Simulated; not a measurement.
# Bands by layer and vacuum level of bilayer T-CoCl2, part 3 of 3

Wanted: the bands by layer, the work function or ionisation potential, and valence spectra of bilayer T-CoCl2.

DFT, r2SCAN, plane-wave PAW, default files, scalar-relativistic.

So far, work function, upper face (eV): step 3 (relaxing the atoms) 6.11.

## 4. Bands by layer (continued)

Sums over each group's atoms; a table of it gives point samples, which can step over narrow peaks. Table of DOS of the group by E, zero at the Fermi level; 7 of 10 lines; values in states/eV:

```
E (eV)  other layers: Cl 3p  layer 2: Co 3d  other layers: Co 3d  layer 1: Cl 3p  layer 3: Cl 3p  layer 2: Co 4s  other layers: Co 4s
   -18                    0               0                    0               0               0               0                    0
   -16               0.0302          0.0907               0.0907          0.0147          0.0155          0.0807               0.0807
   -14                    0               0                    0               0               0               0                    0
   -12                    0               0                    0               0               0               0                    0
   -10                    0               0                    0               0               0               0                    0
    -8                    0               0                    0               0               0               0                    0
    -6                 1.43           0.277                0.277           0.690           0.738           0.272                0.272
    -4                 2.69            1.24                 1.24            1.36            1.33          0.0326               0.0326
    -2                0.250           0.174                0.174           0.138           0.112          1.4e-4               1.4e-4
     0                    0               0                    0               0               0               0                    0
     2                0.724            3.28                 3.28           0.361           0.363         0.00204              0.00204
     4               1.3e-4               0                    0          7.7e-5          5.3e-5          7.7e-4               7.7e-4
```

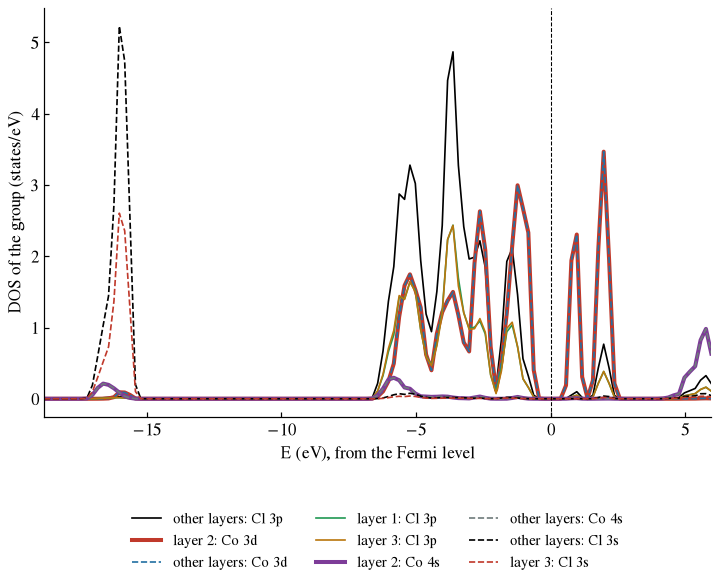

DOS of the group against E.

Simulated valence spectra by photon energy, shown to 13 eV, since a deeper line would dwarf them at some energies; the 100 % can be that line's tail at the edge; this run's widths, added to any smearing of the DOS itself: Gaussian 0.6 eV, Lorentzian 0.05 eV plus 0.03 an eV of depth. The intensity by binding energy, zero at the Fermi level; values in % of the maximum within 13 eV:

```
binding energy (eV)  21.2 eV  60 eV  100 eV  1486.7 eV  5414.7 eV
                  0     1.07   2.54    2.54       2.15       1.77
                  2     29.3   41.4    42.5       40.2       30.8
                  4     79.4   66.5    71.3       83.0       73.7
                  6     39.4   29.5    31.8       44.9       65.1
                  8    0.850  0.827   0.860       1.40       2.75
                 10    0.290  0.400   0.391       1.08       3.21
                 12        -  0.433   0.386       1.86       6.63
```

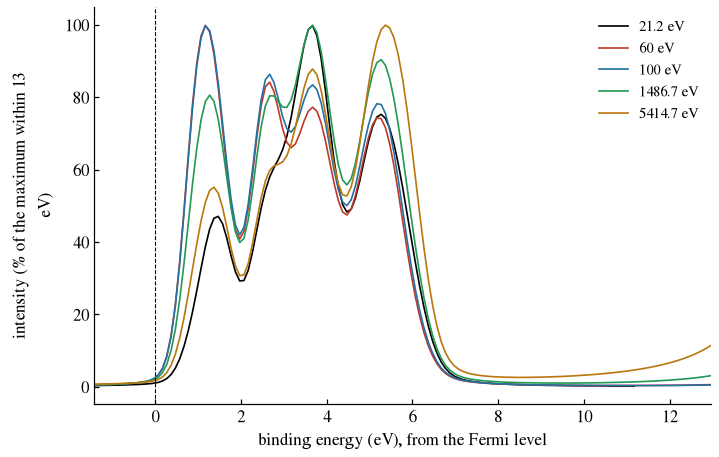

Intensity, plotted against binding energy.

Maxima picked by a test of local sharpness, so broad peaks and shoulders can be missing; peaks within 0.45 eV of a curve's cut are left out. Valence peaks, by row:

```
photon energy (eV)  binding energy (eV)  height (% of the maximum within 13 eV)  main shell  its share (%)
              21.2                 5.25                                   75.35       Cl 3p          94.87
              21.2                 3.65                                     100       Cl 3p          96.44
              21.2                 1.45                                   47.31       Cl 3p          88.84
                60                15.95                                   34.72       Cl 3s          94.67
                60                  5.2                                   74.55       Co 3d          70.37
                60                  3.7                                   77.26       Co 3d          62.84
                60                 2.65                                   84.38       Co 3d          81.55
                60                  1.2                                     100       Co 3d          89.93
               100                15.95                                   28.08       Cl 3s          93.58
               100                  5.2                                   78.46       Co 3d          64.89
               100                 3.65                                   83.45       Co 3d          56.29
               100                 2.65                                    86.5       Co 3d          77.21
               100                  1.2                                     100       Co 3d          87.27
              1487                   16                                   201.5       Cl 3s          98.54
              1487                 5.25                                   90.49       Cl 3p             56
              1487                 3.65                                     100       Cl 3p          68.32
              1487                  2.7                                   80.69       Co 3d          51.02
              1487                  1.3                                    80.6       Co 3d          64.31
              5415                   16                                   769.9       Cl 3s          98.73
              5415                  5.4                                     100       Cl 3p           47.9
              5415                 3.65                                   87.81       Cl 3p          75.03
              5415                 1.35                                   55.25       Cl 3p          49.81
```

The planar mean, electrostatic potential oscillates, so the rows of the table below give means over windows of 1 Å about each position, cut where the curve ends. Its maxima inside the range that stand out by 2 % of the span (Å: eV): 8.1: -4.83, 9.6: -4.82, 11.8: 5.88, 14.0: -4.82, 15.5: -4.83. Its minima: 7.6: -6.30, 8.8: -9.08, 10.1: -6.27, 13.5: -6.27, 14.8: -9.08, 16.0: -6.30.

From the Fermi level. Planar mean, electrostatic potential against z; means over each step:

```
z (Å)  planar mean, electrostatic potential (eV)
    0                                       6.11
    1                                       6.11
    2                                       6.11
    3                                       6.11
    4                                       6.11
    5                                       6.10
    6                                       5.71
    7                                     -0.928
    8                                      -5.71
    9                                      -7.53
   10                                      -5.39
   11                                       2.69
   12                                       5.59
   13                                      -1.22
   14                                      -5.75
   15                                      -7.46
   16                                      -5.32
   17                                       2.91
   18                                       6.01
   19                                       6.11
   20                                       6.11
   21                                       6.11
   22                                       6.11
   23                                       6.11
```

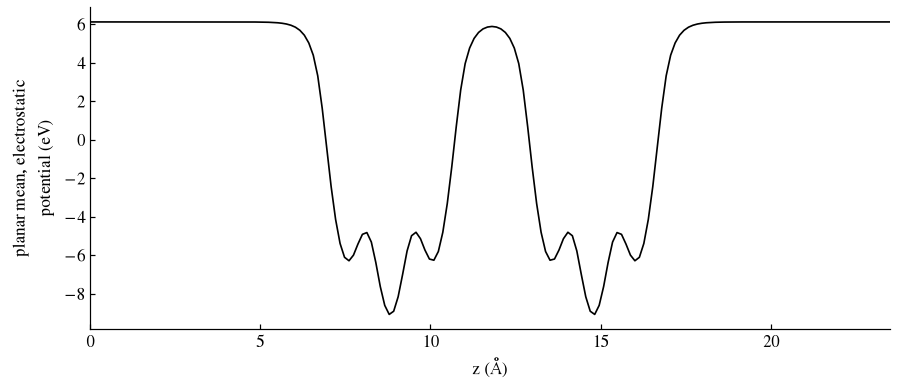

Planar mean, electrostatic potential, plotted against z.

The intensity has structure finer than the step of the table below, so its rows give means over 2 eV, whole bins alone (the curve runs from -18.9 to 1.43 eV). Peaks (eV: height): Cl K-beta -5.2: 76.7, -3.7: 99.9; Cl K-beta, E along x -3.8: 102; Cl K-beta, E along y -3.8: 102; Cl K-beta, E along z -5.1: 72.1, -3.4: 106; Cl L2,3 -16.0: 99.7.

Shapes are the site's partial DOS without matrix elements, which overweights lines from ligand s bands. Intensity against emission energy less the core level's binding energy, zero at the Fermi level; means over each step; values in % of the unpolarised maximum:

```
emission energy less the core level's binding energy (eV)  Cl K-beta  Cl K-beta, E along x  Cl K-beta, E along y  Cl K-beta, E along z  Cl L2,3  Co L-alpha
                                                      -16      0.646                 0.524                 0.524                 0.891     55.9        1.18
                                                      -14      0.545                 0.537                 0.537                 0.561     4.37       0.432
                                                      -12      0.819                 0.835                 0.835                 0.788    0.842       0.477
                                                      -10       1.56                  1.61                  1.61                  1.45    0.367       0.837
                                                       -8       4.74                  5.05                  5.05                  4.11    0.228        2.26
                                                       -6       45.8                  49.1                  49.1                  39.4     1.33        29.4
                                                       -4       80.7                  81.0                  81.0                  80.1    0.846        53.8
                                                       -2       48.8                  43.2                  43.2                  60.0    0.416        72.0
                                                        0       8.76                  9.55                  9.55                  7.18   0.0778        23.3
```

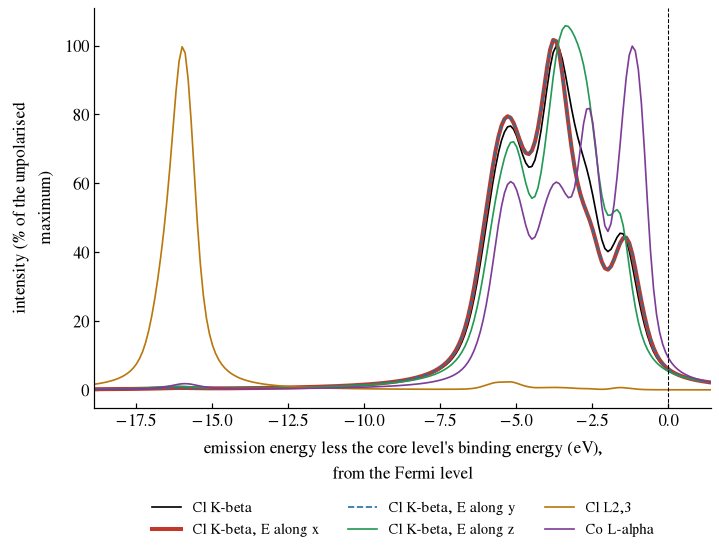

Intensity, plotted against emission energy less the core level's binding energy.

Recipe: projected DOS times atomic cross section and asymmetry factor (linear light, 30° from the polarisation), occupied states only, Fermi edge at 77 K, a Lorentzian width of 0.05 eV growing by 0.03 eV per eV of binding energy, and a resolution of 0.6 eV. Each atom is damped by exp[−depth/(λ cos θ)], θ = 60° from the normal, λ from the universal curve. Curves are cut 10 eV under the photon energy, above any shell that the free atom's threshold puts out of reach, or at the lower edge of the window: 11.2 eV at 21.2 eV, 18.9 eV at 60 eV, 18.9 eV at 100 eV, 18.9 eV at 1486.7 eV and 18.9 eV at 5414.7 eV. A star in tables and legends marks shells that hold the states left over by the projection (0.7 % of the filled ones), a stand-in for orbitals that the files don't project on. Matrix elements of the solid and inelastic losses aren't modelled, nor non-dipole terms, which matter above 3 keV.

How the area divides among the shells (%):

```
shell  21.2 eV  60 eV  100 eV  1486.7 eV  5414.7 eV
Cl 3s      0.0   12.2     9.6       44.1       77.7
Cl 3p     93.5   20.7    26.1       29.9       13.3
Co 4s      0.0    0.3     0.2        1.6        4.0
Co 3d      6.4   66.8    64.1       24.3        4.9
```

Regions along c: top from 14.1 to 20.1 Å, middle from 9.8 to 13.8 Å.

States with weight above 0.08 nearest the zero at K of the zone, within the window kept, -6.4 to 2.2 eV (levels that the program groups as degenerate share a row):

```
E (eV)  weight, total  weight, top  weight, middle  spin
 -2.49           2.00         0.89            0.16    up
 -2.47           2.00         0.93            0.09    up
 -1.70           2.00         0.77            0.37    up
 -1.55           2.00         0.72            0.44    up
 -0.87           2.00         0.93            0.08  down
 -0.86           2.00         0.93            0.10  down
  0.76           1.00         0.46            0.03  down
  0.77           1.00         0.46            0.03  down
  1.88           2.00         0.91            0.12  down
  1.96           2.00         0.91            0.12  down
```

States with weight above 0.08 nearest the zero at Γ of the zone, within the window kept, -6.4 to 2.2 eV (levels that the program groups as degenerate share a row):

```
E (eV)  weight, total  weight, top  weight, middle  spin
 -2.35           2.00         0.55            0.74  down
 -2.33           2.00         0.54            0.75  down
 -1.49           2.00         0.95            0.03  down
 -1.49           2.00         0.95            0.03  down
 -1.15           2.00         0.70            0.52    up
 -1.12           2.00         0.69            0.54    up
  0.86           1.00         0.43            0.07  down
  0.89           1.00         0.42            0.08  down
  2.15           2.00         0.86            0.24  down
  2.17           2.00         0.86            0.24  down
```

The largest force component on a free atom is 0.009 eV/Å, so the atoms are at rest for these settings too.

## 5. Outcome

```yaml
work_function: 6.11 eV
```

The Fermi level of bilayer T-CoCl2 lies 6.11 eV below the vacuum. At 21.2 eV the valence spectrum has its highest listed peaks within 10.8 eV at 1.4 eV (Cl 3p), 3.6 eV (Cl 3p) and 5.2 eV (Cl 3p). At 1486.7 eV the valence spectrum has its highest listed peaks within 13 eV at 1.3 eV (Co 3d), 2.7 eV (Co 3d), 3.6 eV (Cl 3p) and 5.2 eV (Cl 3p), and the deeper Cl 3s line at 16.0 eV is higher still. The shell named is the one with most of the intensity, cross sections included, not always the one with most states there. In the main run, from 1486.7 eV towards hard X-rays the Cl 3s share grows by 34 points, as its cross section falls more slowly with photon energy than those of the shells it gains on. The state is magnetic, reached from one typed start. The structure comes from a computed Materials Project entry, not from a measurement. Runs of this task that aren't shown: a run on the same cell and settings as one shown. Where the gap is narrow, the read-outs count from the Fermi level, which lies inside the gap. The metal moments are parallel here, while many such compounds order antiferromagnetically, which changes gaps and band edges.

Measured cost of the runs behind these results (CoCl2, cutoff 500 eV), all on 4 threads of AMD EPYC 7B13 (Zen 3), shared host:

| run | level | atoms | k-mesh | dense mesh | wall time |
| --- | --- | --- | --- | --- | --- |
| SCF, fields at the nuclei and DOS | r2SCAN, spin-polarised | 3 | 12×12×8 | 18×18×10 | 54 s |
| relaxation of atoms | r2SCAN+D3(BJ), spin-polarised | 6 | 12×12×1 | – | 29 s |
| SCF, states at listed k-points, fields at the nuclei and DOS | r2SCAN, spin-polarised | 6 | 12×12×1 | – | 50 s |

[Logs are printed without paths, hosts, clocks, repeated set-up lines and the standing remarks that a program may print on its own settings, such as how far it seeks lower states.]

[Hosts, paths, dates, database ids (printed as entryN), source tags and the programs' standing remarks are cut or masked in the printed files.]

[Maps of the electrostatic potential energy from the program leave out the sawtooth potential of an applied field or a dipole correction, so their vacuum need not be flat; work functions include it.]
